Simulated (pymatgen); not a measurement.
# Which form of MgCr₂S₄?

MgCr₂S₄ is shown here in two structures: trigonal P3̄m1 with a = 3.508 Å and c = 12.079 Å, and cubic Fd3̄m with a = 10.178 Å; both cells were computed by DFT. Both X-ray powder patterns were calculated from the crystal structure from 0° to 65° for Cu Kα radiation (1.5418 Å) (kinematic theory, neutral, spherical atoms, the atoms at rest). Lines under 1 % of the strongest are left out.

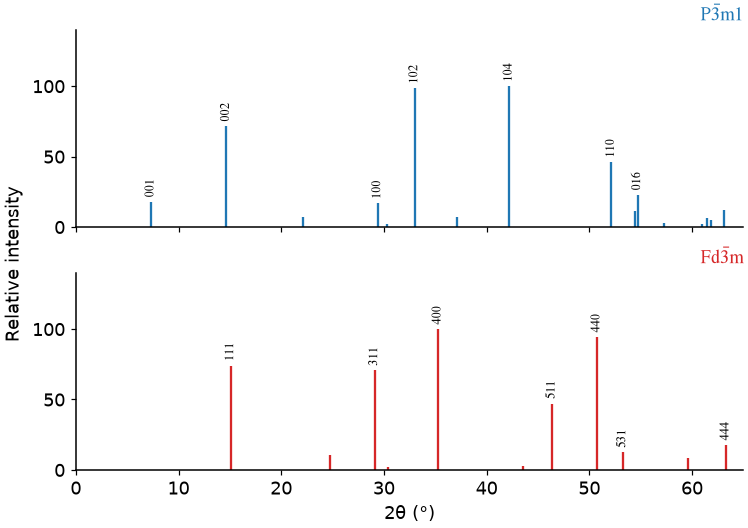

A line at 42.19° (100 %) points to P3̄m1: Fd3̄m has none within 0.6° of it. A line at 35.27° (100 %) points to Fd3̄m: P3̄m1 has none within 0.6° of it. The P3̄m1 form takes 18.4 Å³ an atom, the Fd3̄m form 18.8 Å³. The simulation doesn't tell which of the two is stable.

Run times and hardware (pymatgen, X-ray powder pattern, MgCr2S4): 2 runs, 1.2 to 1.5 s each, on 1 thread of Arm Neoverse V2, shared host.
